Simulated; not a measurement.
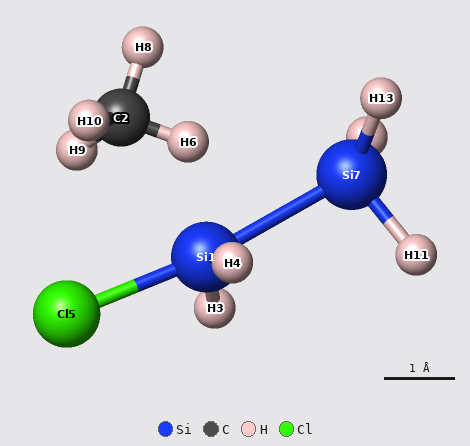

**Figure 1.** The input geometry (ball-and-stick view, seen at a tilt; atoms are numbered from 1 in the order of the input).

## Geometry relaxation of CH9ClSi2 (part 1 of 3)

System: CH9ClSi2.
Method: RKS PBE0-D4/def2-TZVP.

The geometry is a transition state displaced along its imaginary mode. The reaction was set up to form Si1–Si7 and C2–H6 and to break Si1–C2 and H6–Si7 (atoms counted from 1 in the order of the input); sticks are drawn by distance alone. Figures and captions count atoms from 1; the log counts them from 0 in places.

Log
```
Functional definition: PBE0
  name "PBE0"
  cite "Adamo & Barone, J. Chem. Phys. 110, 6158 (1999) doi:10.1063/1.478522"
  cite "Perdew, Burke & Ernzerhof, Phys. Rev. Lett. 77, 3865 (1996) doi:10.1103/PhysRevLett.77.3865"
  parent pbe
  parameter a = 0.25
  parameter kappa = 0.804
  parameter beta = 0.06672455060314922
  exchange = (1 - a)*pbe_x(kappa = kappa, mu = beta*pi^2/3) + a*exact_x
  correlation = pbe_c(beta = beta)
1380 factors; their error is unknown
mean field evaluation 1: about -29444.2457 eV, gradient 4.5e1 eV
mean field evaluation 2: about -29443.3787 eV, gradient 4.6e1 eV
mean field evaluation 4: about -29448.7833 eV, gradient 1.9e0 eV
mean field evaluation 8: about -29448.7935 eV, gradient 1.6e-1 eV
mean field evaluation 16: about -29448.8904 eV, gradient 1.9e-4 eV
mean field -29448.89038724 eV, -1082.2267605561 hartree, gradient 7.6e-5 eV, S^2 0.000000; 0 other end points of the search recorded, 0 dependent functions left out
the calculation of the forces begins
reference -29448.89042353 eV, -1082.2267618899 hartree; 30, 30 occupied and 166, 166 virtual orbitals, 1380 factors
relax step   1: F+E_penalty+E_count = -29449.15187037 eV  Δ(F+E_penalty+E_count) = +0.000e0 eV  max|allowed force component| = 4.165e0 eV/Å  Δτ_max = 0.0000 Å  (28 SCF iters, accepted)
these checks for a lower state are left out or cut short: starts, cluster_reference, orbital_swaps, neighbouring_geometries, increment
1380 factors; their error is unknown
mean field -29449.46931428 eV, -1082.2480357327 hartree, gradient 9.0e-6 eV, S^2 0.000000; 0 other end points of the search recorded, 0 dependent functions left out
[... from here on the field's lines of each further geometry are left out, up to the last ...]
relax step   2: F+E_penalty+E_count = -29449.72634594 eV  Δ(F+E_penalty+E_count) = -5.745e-1 eV  max|allowed force component| = 1.338e0 eV/Å  Δτ_max = 0.1935 Å  (29 SCF iters, accepted)
relax step   3: F+E_penalty+E_count = -29450.23221231 eV  Δ(F+E_penalty+E_count) = -5.059e-1 eV  max|allowed force component| = 1.105e0 eV/Å  Δτ_max = 0.1954 Å  (29 SCF iters, accepted)
relax step   4: F+E_penalty+E_count = -29450.75002048 eV  Δ(F+E_penalty+E_count) = -5.178e-1 eV  max|allowed force component| = 1.350e0 eV/Å  Δτ_max = 0.1959 Å  (29 SCF iters, accepted)
relax step   5: F+E_penalty+E_count = -29451.18829272 eV  Δ(F+E_penalty+E_count) = -4.383e-1 eV  max|allowed force component| = 1.074e0 eV/Å  Δτ_max = 0.1952 Å  (28 SCF iters, accepted)
relax step   6: F+E_penalty+E_count = -29451.52806845 eV  Δ(F+E_penalty+E_count) = -3.398e-1 eV  max|allowed force component| = 4.057e-1 eV/Å  Δτ_max = 0.1995 Å  (28 SCF iters, accepted)
relax step   7: F+E_penalty+E_count = -29451.72923838 eV  Δ(F+E_penalty+E_count) = -2.012e-1 eV  max|allowed force component| = 7.548e-1 eV/Å  Δτ_max = 0.1998 Å  (28 SCF iters, accepted)
relax step   8: F+E_penalty+E_count = -29451.89287512 eV  Δ(F+E_penalty+E_count) = -1.636e-1 eV  max|allowed force component| = 3.138e-1 eV/Å  Δτ_max = 0.1949 Å  (28 SCF iters, accepted)
relax step   9: F+E_penalty+E_count = -29451.94517424 eV  Δ(F+E_penalty+E_count) = -5.230e-2 eV  max|allowed force component| = 3.630e-1 eV/Å  Δτ_max = 0.2000 Å  (28 SCF iters, accepted)
relax step  10: F+E_penalty+E_count = -29451.99255547 eV  Δ(F+E_penalty+E_count) = -4.738e-2 eV  max|allowed force component| = 2.973e-1 eV/Å  Δτ_max = 0.1909 Å  (27 SCF iters, accepted)
relax step  11: F+E_penalty+E_count = -29452.01409294 eV  Δ(F+E_penalty+E_count) = -2.154e-2 eV  max|allowed force component| = 1.818e-1 eV/Å  Δτ_max = 0.1403 Å  (29 SCF iters, accepted)
relax step  12: F+E_penalty+E_count = -29452.02156870 eV  Δ(F+E_penalty+E_count) = -7.476e-3 eV  max|allowed force component| = 2.088e-1 eV/Å  Δτ_max = 0.1543 Å  (27 SCF iters, accepted)
relax step  13: F+E_penalty+E_count = -29452.02565896 eV  Δ(F+E_penalty+E_count) = -4.090e-3 eV  max|allowed force component| = 4.051e-2 eV/Å  Δτ_max = 0.0894 Å  (28 SCF iters, accepted)
relax step  14: F+E_penalty+E_count = -29452.02647409 eV  Δ(F+E_penalty+E_count) = -8.151e-4 eV  max|allowed force component| = 6.482e-2 eV/Å  Δτ_max = 0.0557 Å  (27 SCF iters, accepted)
relax step  15: F+E_penalty+E_count = -29452.02681726 eV  Δ(F+E_penalty+E_count) = -3.432e-4 eV  max|allowed force component| = 1.820e-1 eV/Å  Δτ_max = 0.1181 Å  (27 SCF iters, accepted)
relax step  16: F+E_penalty+E_count = -29452.02860003 eV  Δ(F+E_penalty+E_count) = -1.783e-3 eV  max|allowed force component| = 4.371e-2 eV/Å  Δτ_max = 0.0201 Å  (28 SCF iters, accepted)
relax step  17: F+E_penalty+E_count = -29452.02957595 eV  Δ(F+E_penalty+E_count) = -9.759e-4 eV  max|allowed force component| = 9.773e-3 eV/Å  Δτ_max = 0.0632 Å  (27 SCF iters, accepted)
relax step  18: F+E_penalty+E_count = -29452.02167455 eV  Δ(F+E_penalty+E_count) = +7.901e-3 eV  max|allowed force component| = 4.771e-1 eV/Å  Δτ_max = 0.1977 Å  (26 SCF iters, rejected (line search))
relax step  19: F+E_penalty+E_count = -29452.02961861 eV  Δ(F+E_penalty+E_count) = -4.265e-5 eV  max|allowed force component| = 1.078e-2 eV/Å  Δτ_max = 0.0098 Å  (22 SCF iters, accepted)
relax step  20: F+E_penalty+E_count = -29452.03043532 eV  Δ(F+E_penalty+E_count) = -8.167e-4 eV  max|allowed force component| = 1.070e-1 eV/Å  Δτ_max = 0.0975 Å  (26 SCF iters, accepted)
relax step  21: F+E_penalty+E_count = -29452.03097145 eV  Δ(F+E_penalty+E_count) = -5.361e-4 eV  max|allowed force component| = 7.018e-2 eV/Å  Δτ_max = 0.0220 Å  (27 SCF iters, accepted)
relax step  22: F+E_penalty+E_count = -29452.03167661 eV  Δ(F+E_penalty+E_count) = -7.052e-4 eV  max|allowed force component| = 6.877e-2 eV/Å  Δτ_max = 0.0664 Å  (26 SCF iters, accepted)
relax step  23: F+E_penalty+E_count = -29452.03218048 eV  Δ(F+E_penalty+E_count) = -5.039e-4 eV  max|allowed force component| = 1.280e-1 eV/Å  Δτ_max = 0.0736 Å  (27 SCF iters, accepted)
relax step  24: F+E_penalty+E_count = -29452.03304143 eV  Δ(F+E_penalty+E_count) = -8.610e-4 eV  max|allowed force component| = 5.171e-2 eV/Å  Δτ_max = 0.0270 Å  (28 SCF iters, accepted)
relax step  25: F+E_penalty+E_count = -29452.03370664 eV  Δ(F+E_penalty+E_count) = -6.652e-4 eV  max|allowed force component| = 2.809e-2 eV/Å  Δτ_max = 0.0483 Å  (28 SCF iters, accepted)
relax step  26: F+E_penalty+E_count = -29452.02748848 eV  Δ(F+E_penalty+E_count) = +6.218e-3 eV  max|allowed force component| = 4.199e-1 eV/Å  Δτ_max = 0.1714 Å  (26 SCF iters, rejected (line search))
relax step  27: F+E_penalty+E_count = -29452.03331855 eV  Δ(F+E_penalty+E_count) = +3.881e-4 eV  max|allowed force component| = 5.024e-2 eV/Å  Δτ_max = 0.0122 Å  (29 SCF iters, rejected (line search))
relax step  28: F+E_penalty+E_count = -29452.03386416 eV  Δ(F+E_penalty+E_count) = -1.575e-4 eV  max|allowed force component| = 3.957e-3 eV/Å  Δτ_max = 0.0060 Å  (22 SCF iters, accepted)
relax step  29: F+E_penalty+E_count = -29452.03463768 eV  Δ(F+E_penalty+E_count) = -7.735e-4 eV  max|allowed force component| = 3.142e-2 eV/Å  Δτ_max = 0.0608 Å  (28 SCF iters, accepted)
relax step  30: F+E_penalty+E_count = -29452.03207411 eV  Δ(F+E_penalty+E_count) = +2.564e-3 eV  max|allowed force component| = 2.977e-1 eV/Å  Δτ_max = 0.1197 Å  (26 SCF iters, rejected (line search))
relax step  31: F+E_penalty+E_count = -29452.03478265 eV  Δ(F+E_penalty+E_count) = -1.450e-4 eV  max|allowed force component| = 1.864e-2 eV/Å  Δτ_max = 0.0113 Å  (28 SCF iters, accepted)
relax step  32: F+E_penalty+E_count = -29452.03534938 eV  Δ(F+E_penalty+E_count) = -5.667e-4 eV  max|allowed force component| = 3.328e-2 eV/Å  Δτ_max = 0.0555 Å  (28 SCF iters, accepted)
relax step  33: F+E_penalty+E_count = -29452.03533686 eV  Δ(F+E_penalty+E_count) = +1.252e-5 eV  max|allowed force component| = 1.231e-1 eV/Å  Δτ_max = 0.0786 Å  (27 SCF iters, rejected (line search))
relax step  34: F+E_penalty+E_count = -29452.03575102 eV  Δ(F+E_penalty+E_count) = -4.016e-4 eV  max|allowed force component| = 1.563e-2 eV/Å  Δτ_max = 0.0383 Å  (28 SCF iters, accepted)
relax step  35: F+E_penalty+E_count = -29452.03545721 eV  Δ(F+E_penalty+E_count) = +2.938e-4 eV  max|allowed force component| = 6.302e-2 eV/Å  Δτ_max = 0.0550 Å  (28 SCF iters, rejected (line search))
relax step  36: F+E_penalty+E_count = -29452.03598471 eV  Δ(F+E_penalty+E_count) = -2.337e-4 eV  max|allowed force component| = 1.665e-2 eV/Å  Δτ_max = 0.0268 Å  (28 SCF iters, accepted)
relax step  37: F+E_penalty+E_count = -29452.03609972 eV  Δ(F+E_penalty+E_count) = -1.150e-4 eV  max|allowed force component| = 3.791e-2 eV/Å  Δτ_max = 0.0268 Å  (27 SCF iters, accepted)
relax step  38: F+E_penalty+E_count = -29452.03631236 eV  Δ(F+E_penalty+E_count) = -2.126e-4 eV  max|allowed force component| = 4.863e-2 eV/Å  Δτ_max = 0.0404 Å  (28 SCF iters, accepted)
relax step  39: F+E_penalty+E_count = -29452.03646827 eV  Δ(F+E_penalty+E_count) = -1.559e-4 eV  max|allowed force component| = 2.132e-2 eV/Å  Δτ_max = 0.0212 Å  (27 SCF iters, accepted)
relax step  40: F+E_penalty+E_count = -29452.03654564 eV  Δ(F+E_penalty+E_count) = -7.737e-5 eV  max|allowed force component| = 4.627e-3 eV/Å  Δτ_max = 0.0201 Å  (28 SCF iters, accepted)
relax step  41: F+E_penalty+E_count = -29452.03658045 eV  Δ(F+E_penalty+E_count) = -3.481e-5 eV  max|allowed force component| = 7.762e-3 eV/Å  Δτ_max = 0.0245 Å  (28 SCF iters, accepted)
the calculation of the forces begins
reference -29451.81520685 eV, -1082.3342456945 hartree; 30, 30 occupied and 166, 166 virtual orbitals, 1380 factors
relax step  42: F+E_penalty+E_count = -29452.03658716 eV  Δ(F+E_penalty+E_count) = -6.710e-6 eV  max|allowed force component| = 3.883e-3 eV/Å  Δτ_max = 0.0112 Å  (29 SCF iters, accepted)
```

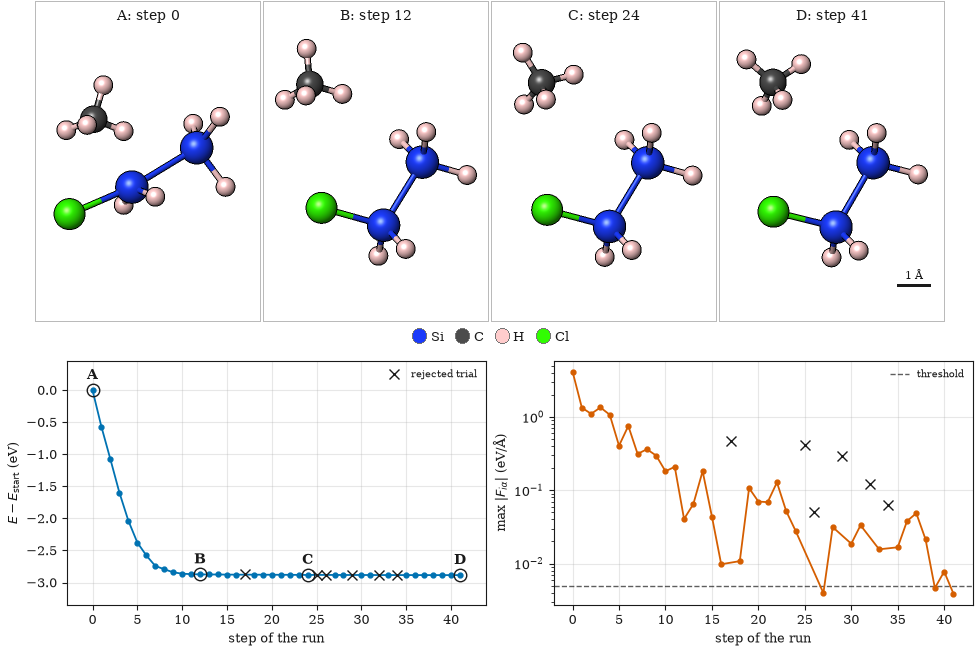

**Figure 2.** Frames of the relaxation (ball-and-stick view, seen at a tilt) above the curves, on which the letters mark them (the first geometry is step 0 here and step 1 in the log).

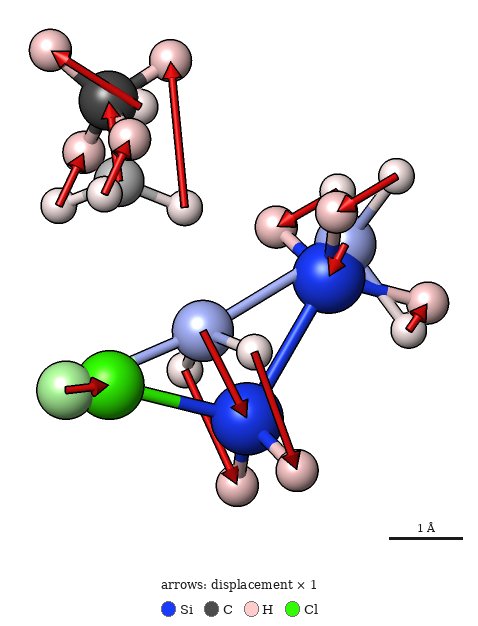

**Figure 3.** Start (faint) and end (solid) with the displacements as red arrows, at true length (ball-and-stick view, seen at a tilt). The two geometries are laid on each other by the best rigid fit. After 41 geometry steps the energy has fallen by 2.885 eV. Largest force component: 4.2 eV/Å at the start, 0.0039 eV/Å at the end. The line search rejected the trial steps at points 17, 25, 26, 29, 32, 34 (counted from 0) and went back. The largest move after the best rigid fit is that of H6, 2.05 Å. Largest moves by element: H 2.05 Å, Si 1.37 Å, C 1.13 Å, Cl 0.65 Å. Distances before and after: Si1–Cl5 2.205 → 2.064 Å, Si1–Si7 2.452 → 2.338 Å, C2–H6 1.025 → 1.090 Å, Si7–H13 1.506 → 1.485 Å. Among the angles that change: Cl5–Si1–Si7 172.6° → 109.6°, H3–Si1–H4 142.1° → 108.8°, H3–Si1–Si7 90.0° → 111.5°. (Atoms are counted from 1 in the order of the input.)

```
1380 factors; their error is unknown
mean field -29451.81516731 eV, -1082.3342442412 hartree, gradient 2.4e-5 eV, S^2 0.000000; 1 other end points of the search recorded, 0 dependent functions left out
the calculation of the forces begins
reference -29451.81520685 eV, -1082.3342456945 hartree; 30, 30 occupied and 166, 166 virtual orbitals, 1380 factors
Total energy: -29452.03662670 eV, -1082.3423827239 hartree
Atom 0 at    -1.769112    -1.278822     0.849797 Å, force    -0.000343     0.000636     0.000469 eV/Å
Atom 1 at     1.246567     2.221313    -0.489305 Å, force     0.000840     0.000957    -0.001317 eV/Å
Atom 2 at    -2.928706    -1.764937     0.059757 Å, force     0.000077    -0.000243    -0.000232 eV/Å
Atom 3 at    -1.783878    -1.940926     2.178922 Å, force     0.000335    -0.000321    -0.000335 eV/Å
Atom 4 at    -2.027238     0.746021     1.157546 Å, force     0.000380     0.000104    -0.000210 eV/Å
Atom 5 at     1.992637     1.588712    -0.970193 Å, force    -0.002753     0.002239     0.001505 eV/Å
Atom 6 at     0.249034    -1.650242    -0.271474 Å, force     0.000027    -0.000165    -0.000372 eV/Å
Atom 7 at     1.551864     3.264650    -0.566539 Å, force    -0.001202    -0.003883     0.000265 eV/Å
Atom 8 at     0.282596     2.087652    -0.979315 Å, force     0.002328     0.000222     0.000424 eV/Å
Atom 9 at     1.155908     1.946269     0.561075 Å, force     0.000454     0.000405    -0.000672 eV/Å
Atom 10 at     0.416270    -3.114029    -0.484433 Å, force    -0.000343     0.000251     0.000355 eV/Å
Atom 11 at     0.231440    -0.963599    -1.588514 Å, force    -0.000028    -0.000127     0.000068 eV/Å
Atom 12 at     1.382718    -1.142062     0.542680 Å, force     0.000229    -0.000076     0.000050 eV/Å
Dipole moment:     0.075876    -0.249402    -0.061638 e Å
```

Trajectory as extended XYZ (Å, eV, eV/Å), 36 of the 42 frames kept, from step=1 to step=42
```
13
Properties=species:S:1:pos:R:3:forces:R:3 step=1 energy=-29449.15187
Si   -0.9677   -0.2016    0.5078   -0.4717  -0.7304   0.0289
C     0.4016    1.6560   -0.0758    0.0735   4.1649   0.1329
H    -1.9106   -0.4738   -0.6032   -0.3597  -0.1795   0.2175
H    -0.5813   -0.6758    1.8499   -0.3505  -0.2165   0.2788
Cl   -2.2603    1.3810    1.3360    0.4934  -0.2565  -0.2823
H     0.3825    0.6347   -0.1568    0.0769  -3.1736  -0.3211
Si    0.6629   -1.7283   -0.5043    0.0951   0.0812  -0.0312
H     1.3619    1.7264   -0.5885    0.1533   0.4727  -0.0532
H    -0.4091    2.1479   -0.6306    0.4615  -0.1100   0.1810
H     0.4555    2.0085    0.9565    0.0888   0.0051  -0.2883
H    -0.0581   -3.0038   -0.2183    0.0333  -0.1123  -0.0156
H     0.8913   -1.6554   -1.9901   -0.0976   0.0311   0.1626
H     2.0315   -1.8159    0.1174   -0.1962   0.0238  -0.0100
13
Properties=species:S:1:pos:R:3:forces:R:3 step=2 energy=-29449.72635
Si   -0.9459   -0.3038    0.4832   -1.1364  -0.6795   0.5220
C     0.4284    1.7824   -0.0807    0.9924   1.3382  -0.4798
H    -2.0310   -0.5794   -0.5112    0.0482  -0.4018   0.2184
H    -0.7286   -0.7774    1.8837   -0.1838  -0.3796  -0.1567
Cl   -2.1317    1.3495    1.2642    0.2779   0.0176  -0.1535
H     0.4126    0.6963   -0.1712   -0.0154  -0.3691  -0.0245
Si    0.6608   -1.8124   -0.5080    0.1099   0.2400  -0.0546
H     1.3908    1.9177   -0.5884    0.0044   0.3443   0.0290
H    -0.3734    2.2713   -0.6295    0.0784  -0.1434   0.0529
H     0.4785    2.1304    0.9468   -0.0097  -0.1175  -0.0577
H    -0.0304   -3.1104   -0.2369   -0.0216   0.0606   0.0153
H     0.8580   -1.6961   -1.9887   -0.0261   0.0353   0.1267
H     2.0119   -1.8681    0.1369   -0.1181   0.0547  -0.0376
13
Properties=species:S:1:pos:R:3:forces:R:3 step=3 energy=-29450.23221
Si   -1.0167   -0.4074    0.5128   -1.0704  -0.2776   0.5670
C     0.4953    1.8604   -0.1108    1.1051  -0.2798  -0.6045
H    -2.1183   -0.7396   -0.4439    0.0196  -0.3958   0.2953
H    -0.8448   -0.9332    1.9032   -0.2663  -0.3519  -0.2242
Cl   -2.0746    1.3496    1.2320    0.4689  -0.3725  -0.2894
H     0.4318    0.7397   -0.1787   -0.0103   0.9661   0.0933
Si    0.6527   -1.7980   -0.5034   -0.0009   0.1691   0.0100
H     1.4567    2.0200   -0.6156   -0.1002   0.3058   0.0865
H    -0.3158    2.3336   -0.6483   -0.0612   0.0010  -0.0722
H     0.5289    2.1931    0.9192    0.0299  -0.0275   0.0574
H    -0.0311   -3.1010   -0.2354   -0.0230   0.0571   0.0115
H     0.8420   -1.6723   -1.9771   -0.0341   0.0973   0.0569
H     1.9940   -1.8450    0.1461   -0.0571   0.1087   0.0124
13
Properties=species:S:1:pos:R:3:forces:R:3 step=5 energy=-29451.18829
Si   -1.2064   -0.6239    0.5982   -0.4211  -0.0453   0.2399
C     0.6630    1.9819   -0.1918    0.0284  -1.0736  -0.0641
H    -2.3041   -1.0557   -0.3154   -0.0165  -0.2785   0.3040
H    -1.0769   -1.2421    1.9509   -0.2832  -0.2304  -0.1985
Cl   -1.9501    1.2633    1.1557    0.2818  -0.4229  -0.1890
H     0.5242    0.8701   -0.2176    0.3634   1.0335  -0.1051
Si    0.6059   -1.7251   -0.4724   -0.1875   0.0539   0.1057
H     1.6061    2.2161   -0.6794    0.0135   0.1795   0.0084
H    -0.1969    2.4070   -0.6993    0.1135   0.2381  -0.1237
H     0.6430    2.2660    0.8571    0.1842   0.2120  -0.0455
H    -0.0382   -3.0571   -0.2298    0.0676   0.0214  -0.0360
H     0.7904   -1.5652   -1.9382   -0.0839   0.1576   0.0299
H     1.9400   -1.7354    0.1819   -0.0601   0.1546   0.0740
```

Timing: the PBE0-D4/def2-TZVP run behind this (13 atoms in its input) needed 67 s on 8 threads of Intel Xeon Platinum 8488C. Launch command: `dft run in.yaml --threads 8 --pin off --events-out ev --progress --plain --max-ram 19148MiB`. The host was shared, and the program was a development build.
